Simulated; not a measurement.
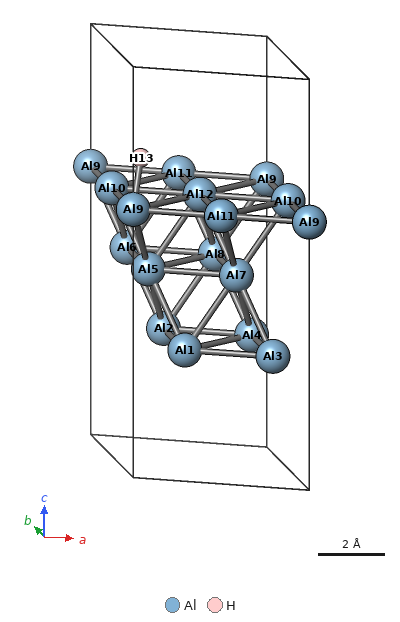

The input geometry of run 1 (ball-and-stick view of the cell of the calculation, with the vacuum cut short, seen slightly off an axis; atoms are numbered from 1 in the order of the input).

## What a change does: single-point calculation on Al₁₂H

System: Al₁₂H (slab, 13 atoms in the cell).
Method of run 1: DFT, LDA, plane waves, PAW, no spin polarisation.

The structure derives from an entry of the Crystallography Open Database. Text and figures count atoms from 1; the logs count them from 0 in places.

Input, run 1:
```yaml
crystal:
  lattice:
    - [5.6336864728, 0.0, 0.0]
    - [-2.8168432364, 4.8789156024, 0.0]
    - [0.0, 0.0, 20.0321727773]
  atoms:
    - { symbol: Al, position: [0.3333333334, 0.1666666667, 0.1996787889] }
    - { symbol: Al, position: [0.3333333334, 0.6666666667, 0.1996787889] }
    - { symbol: Al, position: [0.8333333334, 0.1666666667, 0.1996787889] }
    - { symbol: Al, position: [0.8333333333, 0.6666666667, 0.1996787889] }
    - { symbol: Al, position: [0.1666666667, 0.3333333333, 0.312809709] }
    - { symbol: Al, position: [0.1666666667, 0.8333333333, 0.312809709] }
    - { symbol: Al, position: [0.6666666666, 0.3333333333, 0.312809709] }
    - { symbol: Al, position: [0.6666666667, 0.8333333333, 0.312809709] }
    - { symbol: Al, position: [0.0, 0.0, 0.4259234818] }
    - { symbol: Al, position: [0.0, 0.5, 0.4259234818] }
    - { symbol: Al, position: [0.5, 0.0, 0.4259234818] }
    - { symbol: Al, position: [0.5, 0.5, 0.4259234818] }
    - { symbol: H, position: [0.0833333334, 0.1666666667, 0.497636409] }
basis:
  ecutwfc: 420
kpoints:
  mp_grid: { grid: [6, 6, 1] }
hamiltonian:
  xc: lda
scf:
  occupations: { method: gaussian, width: 0.1 }
output:
  forces: true
  eigenvalues: true
efield:
  axis: 3
  dipole_correction: true
  ramp_width: 0.04
accuracy: high
```

Launched with:
```bash
dft run input.yaml --threads 1 --pin off --max-ram 3072MiB --backend cpu --events-out ev --progress --plain --runs-dir out
```

Hardware: 1 thread of Intel Xeon (Granite Rapids), 32 GiB of memory available, shared host.

Output, shortened to warnings, some set-up lines, iterations and results (run 1):
```
Basis set: ecut = 420 eV, 10795 PW (Γ)
Symmetry: 2 space group operations
k-points: 13 of 36 (time reversal used)
Initial density: superposition of atomic densities (neutral atoms: chi_scale 0, normalization atom), corrected by the library's trained network
[...]
SCF iter   1: F=—  HF=-6166.448406 eV  |F-HF|=—  |Δ(HF+E_count)|=         —  Δρ=3.34e-3  dr2=3.31e-1  ethr=1.77e-3  p=-0.029 e·Å  D=-9.46e-3 V/Å  ΔV_dip=0.19 eV  …
SCF iter   2: F=—  HF=-6166.413665 eV  |F-HF|=—  |Δ(HF+E_count)|=   3.47e-2  Δρ=1.33e-3  dr2=1.03e-1  ethr=8.94e-4  p=-0.051 e·Å  D=-1.67e-2 V/Å  ΔV_dip=0.33 eV  …
SCF iter   3: F=—  HF=-6166.403768 eV  |F-HF|=—  |Δ(HF+E_count)|=   9.90e-3  Δρ=3.63e-4  dr2=7.84e-3  ethr=2.77e-4  p=-0.043 e·Å  D=-1.41e-2 V/Å  ΔV_dip=0.28 eV  …
SCF iter   4: F=—  HF=-6166.403256 eV  |F-HF|=—  |Δ(HF+E_count)|=   5.12e-4  Δρ=9.59e-5  dr2=2.89e-4  ethr=2.12e-5  p=-0.044 e·Å  D=-1.46e-2 V/Å  ΔV_dip=0.29 eV  …
SCF iter   5: F=—  HF=-6166.403213 eV  |F-HF|=—  |Δ(HF+E_count)|=   4.33e-5  Δρ=3.50e-5  dr2=1.89e-5  ethr=7.80e-7  p=-0.045 e·Å  D=-1.47e-2 V/Å  ΔV_dip=0.30 eV  …
SCF iter   6: F=—  HF=-6166.403242 eV  |F-HF|=—  |Δ(HF+E_count)|=   2.90e-5  Δρ=9.74e-6  dr2=7.78e-7  ethr=5.12e-8  p=-0.045 e·Å  D=-1.48e-2 V/Å  ΔV_dip=0.30 eV  …
SCF iter   7: F=—  HF=-6166.403242 eV  |F-HF|=—  |Δ(HF+E_count)|=   6.16e-7  Δρ=2.76e-6  dr2=1.05e-7  ethr=2.70e-10  p=-0.045 e·Å  D=-1.48e-2 V/Å  ΔV_dip=0.30 eV  …
SCF iter   8: F=-6166.403242 eV  HF=-6166.403242 eV  |F-HF|=1.26e-9  |Δ(HF+E_count)|=   2.60e-8  Δρ=5.78e-7  dr2=3.46e-9  ethr=2.70e-10  p=-0.045 e·Å  D=-1.48e-2 V/Å  …
SCF 1 converged in 8 iterations: F = -6166.403242 eV  dr2 = 3.46e-9
SCF converged after 8 iterations
Free energy (F): -6166.403242 eV
Harris-Foulkes:  -6166.403242 eV  (|F-HF|=1.26e-9)
Internal energy: -6166.385727 eV  (E = F + TS)
E sigma→0 (E₀):  -6166.394485 eV
Entropy (-TS):   -0.017515 eV (-1.347 meV/atom)
Fermi energy:    0.135088 eV
Dipole field:    D = -0.014790 V/Å  (p = -0.045003 e·Å, saw-weighted, corrected)
Work function:   Φ+ = 4.3777 eV   Φ− = 4.0814 eV
Levels:          The Fermi level and band energies are counted from a zero that moves with the ramp; work functions are not
--- Per-component energies (eV) ---
  E_band       = -152.472125
  E_kinetic    = 282.480742
  E_local      = -6306.600915  (includes V_loc(G=0)·N_el)
  E_nonlocal   = 135.915620
  E_hartree    = 3070.788767
  E_xc         = -476.034171
  E_vxc        = -356.624258  (∫ρ·V_xc dr)
  E_paw        = -5319.975982  (= ΣΔE_a)
  E_vpaw       = -48.883425  (= ΣTr[D̂ρ^β])
  E_aug_tail   = -0.001126  (compensation charges beyond the density's cutoff)
  E_efield     = 0.000333  (sawtooth field / dipole correction)
  E_vefield    = -0.337600  (∫n·V_field dr)
  E_ewald      = 2446.372407
  E_core_change = 0.668598  (= ΣΔE_core)
  E_smearing   = -0.017515  (= −TS)
  E_closure    = 0.000000  (closes the sum)
  Σ components = -6166.403242   (vs F -6166.403242, Δ=0.00e0)
--- Forces (eV/Å), atoms counted from 1 ---
  atom   1  Al     0.09715094    -0.02021785    -0.07772999
  atom   2  Al     0.00000000     0.07884666    -0.05486838
  atom   3  Al    -0.09715094    -0.02021785    -0.07772999
  atom   4  Al     0.00000000    -0.03038390    -0.12457429
  atom   5  Al     0.00000000     0.10970464     0.27109722
  atom   6  Al     0.11318644    -0.07413782    -0.00624129
  atom   7  Al     0.00000000     0.12771054    -0.07742347
  atom   8  Al    -0.11318644    -0.07413782    -0.00624129
  atom   9  Al     0.00000000    -0.22416501     0.31759982
  atom  10  Al    -0.10127525     0.08890497    -0.01691505
  atom  11  Al     0.00000000    -0.05956759    -0.13017136
  atom  12  Al     0.10127525     0.08890497    -0.01691505
  atom  13  H      0.00000000     0.00875465     0.00015585
  max |Σ_I F_I| component: 4.28e-5 eV/Å
```

For run 2 the input was changed thus:
```diff
-    - { symbol: Al, position: [0.3333333334, 0.1666666667, 0.1996787889] }
-    - { symbol: Al, position: [0.3333333334, 0.6666666667, 0.1996787889] }
-    - { symbol: Al, position: [0.8333333334, 0.1666666667, 0.1996787889] }
+    - { symbol: Al, position: [0.3333333333, 0.1666666667, 0.1996787889] }
+    - { symbol: Al, position: [0.3333333333, 0.6666666667, 0.1996787889] }
+    - { symbol: Al, position: [0.8333333333, 0.1666666667, 0.1996787889] }
-    - { symbol: Al, position: [0.6666666666, 0.3333333333, 0.312809709] }
+    - { symbol: Al, position: [0.6666666667, 0.3333333333, 0.312809709] }
-    - { symbol: H, position: [0.0833333334, 0.1666666667, 0.497636409] }
+    - { symbol: H, position: [0.0, 0.1666666667, 0.4941067779] }
+  ecutrho_ratio: 6
-accuracy: high
```

Predict how the results change.

With the same functional and potentials, run 2 lies 2.4 meV per atom lower (other lines of the input change too). The number of SCF iterations is the same. The irreducible k-points go from 13 to 20. On the same kind of shared host run 2 took about 1.5 times as long.

Output, shortened to warnings, some set-up lines, iterations and results (run 2):
```
Basis set: ecut = 420 eV, 10795 PW (Γ)
Symmetry: 1 space group operations
k-points: 20 of 36 (time reversal used)
Initial density: superposition of atomic densities (neutral atoms: chi_scale 0, normalization atom), corrected by the library's trained network
[...]
SCF iter   1: F=—  HF=-6166.481397 eV  |F-HF|=—  |Δ(HF+E_count)|=         —  Δρ=3.43e-3  dr2=3.15e-1  ethr=1.77e-3  p=-0.022 e·Å  D=-7.38e-3 V/Å  ΔV_dip=0.15 eV  …
SCF iter   2: F=—  HF=-6166.445365 eV  |F-HF|=—  |Δ(HF+E_count)|=   3.60e-2  Δρ=1.39e-3  dr2=9.47e-2  ethr=8.52e-4  p=-0.037 e·Å  D=-1.20e-2 V/Å  ΔV_dip=0.24 eV  …
SCF iter   3: F=—  HF=-6166.435351 eV  |F-HF|=—  |Δ(HF+E_count)|=   1.00e-2  Δρ=3.56e-4  dr2=7.27e-3  ethr=2.56e-4  p=-0.031 e·Å  D=-1.02e-2 V/Å  ΔV_dip=0.20 eV  …
SCF iter   4: F=—  HF=-6166.434864 eV  |F-HF|=—  |Δ(HF+E_count)|=   4.87e-4  Δρ=9.75e-5  dr2=2.94e-4  ethr=1.97e-5  p=-0.032 e·Å  D=-1.07e-2 V/Å  ΔV_dip=0.21 eV  …
SCF iter   5: F=—  HF=-6166.434828 eV  |F-HF|=—  |Δ(HF+E_count)|=   3.58e-5  Δρ=3.74e-5  dr2=2.57e-5  ethr=7.93e-7  p=-0.033 e·Å  D=-1.08e-2 V/Å  ΔV_dip=0.22 eV  …
SCF iter   6: F=—  HF=-6166.434852 eV  |F-HF|=—  |Δ(HF+E_count)|=   2.44e-5  Δρ=1.08e-5  dr2=9.01e-7  ethr=6.95e-8  p=-0.033 e·Å  D=-1.08e-2 V/Å  ΔV_dip=0.22 eV  …
SCF iter   7: F=—  HF=-6166.434853 eV  |F-HF|=—  |Δ(HF+E_count)|=   8.03e-7  Δρ=3.13e-6  dr2=1.07e-7  ethr=2.70e-10  p=-0.033 e·Å  D=-1.08e-2 V/Å  ΔV_dip=0.22 eV  …
SCF iter   8: F=-6166.434853 eV  HF=-6166.434853 eV  |F-HF|=3.23e-10  |Δ(HF+E_count)|=   6.32e-8  Δρ=6.79e-7  dr2=6.98e-9  ethr=2.70e-10  p=-0.033 e·Å  D=-1.08e-2 V/Å  …
SCF 1 converged in 8 iterations: F = -6166.434853 eV  dr2 = 6.98e-9
SCF converged after 8 iterations
Free energy (F): -6166.434853 eV
Harris-Foulkes:  -6166.434853 eV  (|F-HF|=3.23e-10)
Internal energy: -6166.417642 eV  (E = F + TS)
E sigma→0 (E₀):  -6166.426248 eV
Entropy (-TS):   -0.017211 eV (-1.324 meV/atom)
Fermi energy:    0.170502 eV
Dipole field:    D = -0.010807 V/Å  (p = -0.032884 e·Å, saw-weighted, corrected)
Work function:   Φ+ = 4.2909 eV   Φ− = 4.0744 eV
Levels:          The Fermi level and band energies are counted from a zero that moves with the ramp; work functions are not
--- Per-component energies (eV) ---
  E_band       = -151.822291
  E_kinetic    = 282.612872
  E_local      = -6317.071264  (includes V_loc(G=0)·N_el)
  E_nonlocal   = 135.840692
  E_hartree    = 3076.309712
  E_xc         = -476.111382
  E_vxc        = -356.728680  (∫ρ·V_xc dr)
  E_paw        = -5319.953555  (= ΣΔE_a)
  E_vpaw       = -48.862921  (= ΣTr[D̂ρ^β])
  E_aug_tail   = -0.000027  (compensation charges beyond the density's cutoff)
  E_efield     = 0.000178  (sawtooth field / dipole correction)
  E_vefield    = -0.233449  (∫n·V_field dr)
  E_ewald      = 2451.286534
  E_core_change = 0.668598  (= ΣΔE_core)
  E_smearing   = -0.017211  (= −TS)
  E_closure    = 0.000000  (closes the sum)
  Σ components = -6166.434853   (vs F -6166.434853, Δ=0.00e0)
--- Forces (eV/Å), atoms counted from 1 ---
  atom   1  Al     0.07157484     0.02650128    -0.10883262
  atom   2  Al     0.02839615     0.04263091    -0.07915321
  atom   3  Al    -0.08211086    -0.02826052    -0.02147484
  atom   4  Al    -0.04277292    -0.03469928    -0.13134896
  atom   5  Al    -0.01532285     0.06626157     0.26942919
  atom   6  Al     0.12693623    -0.05299770    -0.06416025
  atom   7  Al    -0.00310885     0.09485134    -0.04763064
  atom   8  Al    -0.04097060    -0.03706081     0.06482596
  atom   9  Al     0.24877536    -0.26027611     0.17119735
  atom  10  Al    -0.00976740     0.09532011     0.09902597
  atom  11  Al    -0.30045160    -0.10744444    -0.10783421
  atom  12  Al     0.16940564     0.07123622    -0.04516323
  atom  13  H     -0.15058361     0.12393558     0.00111433
  max |Σ_I F_I| component: 5.16e-6 eV/Å
```

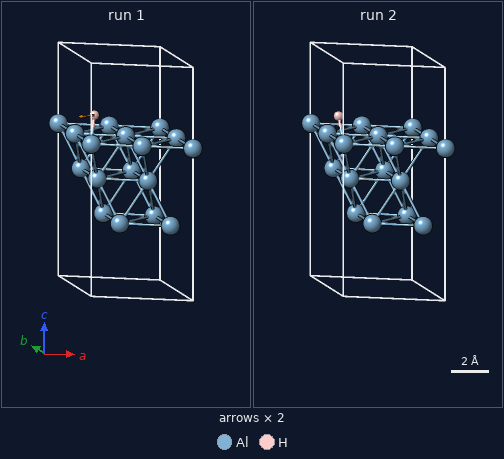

The two input geometries at one scale (ball-and-stick view of the cell of the calculation, with the vacuum cut short, seen slightly off an axis). The orange arrows on the first give the shifts of the atoms relative to the cell, magnified 2 times. The H atom moves most: 0.47 Å. Al stays in place. The lattice vectors keep their values. Among the contacts that change: Al–H 1.651 → 1.657 Å.

The two runs side by side:

```csv
quantity,run 1,run 2
outcome,converged,converged
free energy per atom (eV),−474.3387,−474.3411
"energy per atom, smearing taken to zero (eV)",−474.3380,−474.3405
gap on the mesh (eV),0.00,0.00
largest force (eV/Å),0.389,0.399
SCF iterations,8,8
irreducible k-points,13,20
plane waves at Γ,10795,10795
wall time (shared host),9 s,13 s
```
